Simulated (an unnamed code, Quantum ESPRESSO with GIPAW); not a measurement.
# How the field shapes the ³⁵Cl line of SrClF

SrClF (space group P4/nmm, No. 129). Shieldings were computed by the GIPAW method with PBEsol in Quantum ESPRESSO, with the atoms as given. The field gradients at the nuclei come from a PBEsol calculation by the unnamed code on the same atoms. Shifts (zero: Cl⁻ in water) follow from the shieldings by a line fitted to 5 measured values of other solids, which scatter about it by 4.3 ppm. ³⁵Cl has spin 3/2. Drawn is its central transition under fast spinning, to second order in the quadrupolar coupling, with 7.2 ppm of broadening; dotted lines mark the isotropic shift.

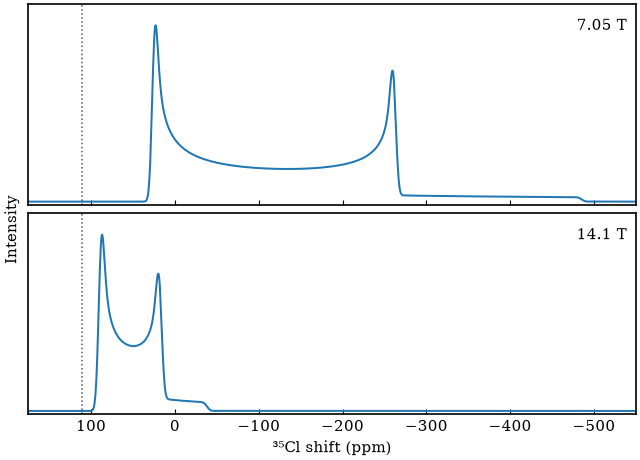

```
site                 neighbours  atoms in the computed cell  shift (ppm)  C_Q (MHz)     η
  Cl  five Sr at 3.07 to 3.11 Å                           2        110.6       2.88  0.00
```

The steps and horns of the line aren't separate sites; they belong to crystallites turned differently against the field. The second-order effect pulls the line to the right of its isotropic position, the centre of gravity of Cl by 238.5 ppm at 7.05 T and by 59.6 ppm at 14.1 T. In ppm it falls with the square of the field, so the line also narrows by the same factor, 4.0.

Measured cost of this study's runs, whether or not they are used above (PBEsol, SrClF, 6 atoms, k-mesh 4×4×3), on shared hosts:

| program | run | cutoff | hardware | wall time |
| --- | --- | --- | --- | --- |
| unnamed code | SCF and fields at the nuclei | 420 eV | 2 threads of Arm Neoverse V2 | 2.9 s |

Each time is that of one step. Some steps read the files of earlier runs, which need not all be listed here.

[This study's Quantum ESPRESSO runs used a patched development version (8.0dev).]
